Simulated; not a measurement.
# Magnetic order in a calculation of GaFe₃

GaFe₃ in the hexagonal space group P6₃/mmc. Collinear spins, PBEsol. Red arrows stand for moments up, blue ones for moments down; the arrows' direction in space is only a way to draw them. Other atoms are drawn small. Thin lines mark a cell that repeats in the calculation.

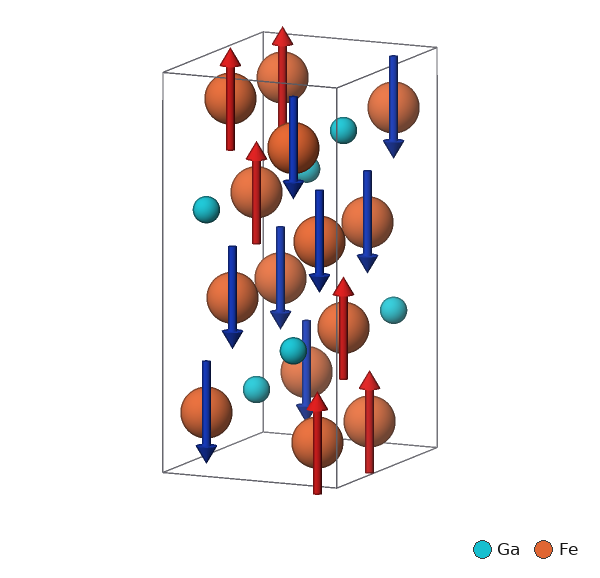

The Fe atoms carry 1.84 to 2.24 μB each, as the program attributes them to the atoms. Counted once each, as many moments point up as down, so the order is antiferromagnetic; the picture shows some atoms more than once. Whether this order is the lowest in energy takes runs of other orders to tell.

Run time: 94 s on 4 threads of Arm Neoverse V1, shared host (SCF, PBEsol, spin-polarised, GaFe3, 16 atoms, k-mesh 8×4×8, cutoff 420 eV).
